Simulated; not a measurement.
# The band structure of CdS

Greenockite (CdS), hexagonal, space group P6₃mc (No. 186), a = 4.137 Å and c = 6.714 Å. The plot shows bands taken from a PBE calculation by the program (a plane-wave cutoff of 420 eV and 6 × 6 × 4 k-points). Dots are the computed points. Zero is the top of the valence band.

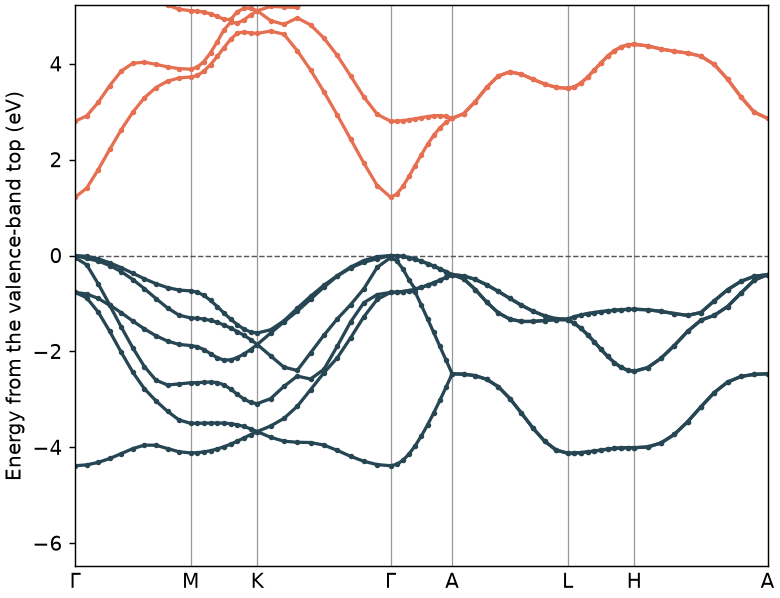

Both band edges lie at Γ on this path. The smallest gap on the path, 1.22 eV, is a vertical one to within 0.01 eV. The top valence bands (6 of them) reach down to −4.4 eV. PBE as a rule gives too small a gap, so the measured one is probably larger. The run leaves out spin–orbit coupling, which splits some of these bands by up to a few tenths of an eV.

The run (SCF and bands, PBE, CdS, 4 atoms, k-mesh 6×6×4, cutoff 420 eV) took 9.9 s on 1 × NVIDIA H100 80GB HBM3 (shared by up to 3 runs) with 4 threads of AMD EPYC 7R13 (Zen 3), shared host.
